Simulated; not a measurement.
# SiH3 (doublet): trial inputs and their diagnosis at distance H1–H2 along a hydrogen transfer = 0.745 Å

1 input is run for SiH3 (doublet) as typed; the log has to tell whether the result can be used and what must change.

Method: the settings change from run to run; program: unnamed code, Gaussian basis.

6 further runs of the same task are left out: 5 that didn't finish, 1 set aside as unsound or not needed.

## 1. The geometry

The geometry derives from fragments relaxed apart (PBE0/def2-TZVP) and kept rigid, so it is no stationary point. A hydrogen atom is moved between rigid fragments.

4 atoms, charge 0, spin multiplicity 2.

Atoms are counted from 1 here; the program's logs count them from 0.

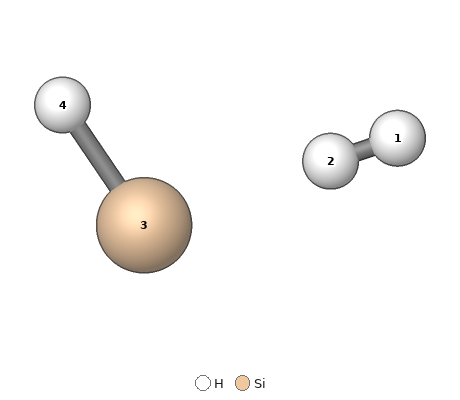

The geometry (hydrogen white, silicon light orange); atoms are numbered from 1 in the order of the file.

Geometry (Å):

| atom | x (Å) | y (Å) | z (Å) |
| --- | --- | --- | --- |
| H1 | -2.6780 | 0.0479 | 0.0000 |
| H2 | -1.9330 | 0.0479 | 0.0000 |
| Si3 | 0.1460 | 0.0479 | 0.0000 |
| H4 | 0.5424 | -1.4316 | 0.0000 |

## 2. Input 1

in.yaml reads:

```yaml
crystal:
  periodic: [false, false, false]
  atoms:
    - {symbol: H, position_ang: [-2.677988, 0.047936, 0.000000]}
    - {symbol: H, position_ang: [-1.932988, 0.047936, 0.000000]}
    - {symbol: Si, position_ang: [0.146012, 0.047936, 0.000000]}
    - {symbol: H, position_ang: [0.542447, -1.431577, 0.000000]}
basis:
  gaussian: {orbitals: 6-31G, fitting: {mean_field: def2-universal-jkfit}}
magnetization: {spin_polarized: false, initial_magnetization: 1}
correlation: {method: fic_mrcisd_q, electrons: outside_noble_gas, active_space: {window: {electrons: 3, orbitals: 3}, states: [{multiplicity: 2, irrep: Sigma, weights: [1]}]}}
scf: {lower_state_search: off}
```

On the command line:

```sh
dft run in.yaml --threads 1 --pin off --events-out ev --progress --plain --max-ram 2393MiB
```

The program printed:

```text
Functional definition: HF
  name "HF"
  cite "Fock, Z. Phys. 61, 126 (1930) doi:10.1007/BF01340294"
  parent pbe
  exchange = exact_x
  correlation = 0
these checks for a lower state are left out or cut short: stability, starts, cluster_reference, orbital_swaps, neighbouring_geometries, increment
182 factors; integrals over basis functions are off by at most 9.3e-2 eV
mean field evaluation 1: about -7904.7202 eV, gradient 7.3e0 eV
mean field evaluation 2: about -7905.0725 eV, gradient 1.6e0 eV
mean field evaluation 4: about -7905.0939 eV, gradient 2.8e-1 eV
mean field evaluation 8: about -7905.0948 eV, gradient 5.6e-7 eV
mean field -7905.09480253 eV, -290.5068757271 hartree, gradient 5.6e-7 eV, S^2 0.750000; 0 other end points of the search recorded, 0 dependent functions left out
reference -7905.09480253 eV, -290.5068757271 hartree; 9, 8 occupied and 10, 11 virtual orbitals, 182 factors
Error: the irrep Sigma is not accepted for these orbitals, which take A', A'', or 1 to 2
```

Wall time 0.06 s (1 thread of Arm Neoverse V2, shared host).

What is wrong: The run stopped with an error. The symmetry label isn't in the molecule's group. Cure: name an irrep that the log lists.

## 3. How the runs ended

```csv
input,level,ended,cause,time
1,"MRCISD+Q(3,3)/6-31G",stopped by an error,the symmetry label isn't in the molecule's group,0.06 s
```

1 stopped by an error.
